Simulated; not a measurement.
# Hf on the Al site in AlN: how the atoms around it move

Hf on the Al site in AlN, a crystal with space group P6₃mc: charge state +1, in a supercell of 72 atoms. The atoms were relaxed with r²SCAN.

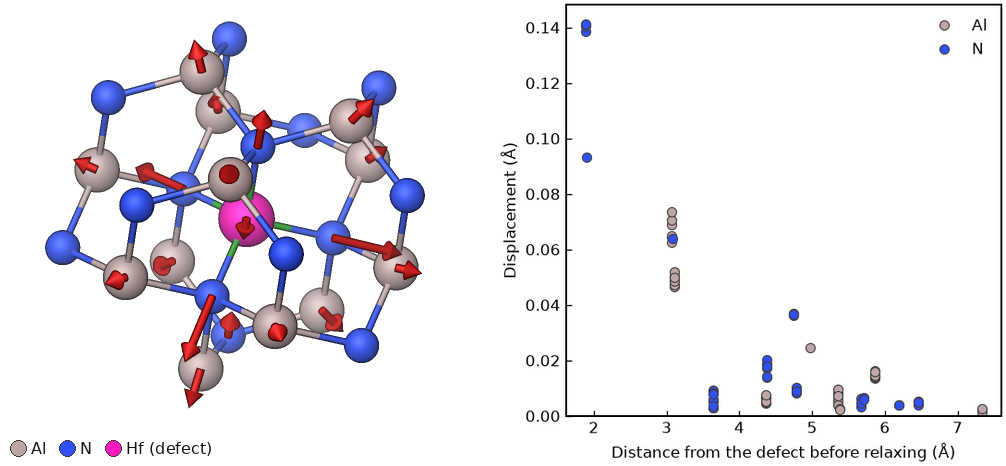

Left: the surroundings of the defect before relaxing, with arrows 11 times as long as the displacements. Right: how far each other atom moves.

The nearest neighbours of the Hf atom are four N. Their distance from it grows from 1.89 to 2.02 Å on average. The largest displacement of another atom is 0.14 Å; beyond 4.7 Å, half the shortest distance between a defect and its periodic image, no atom moves by more than 0.04 Å.

Run time: 92 s on 4 threads of Arm Neoverse V1, shared host (relaxation of atoms, r2SCAN, HfAl35N36, 72 atoms, charge +1, k-mesh 1×1×1, cutoff 500 eV).
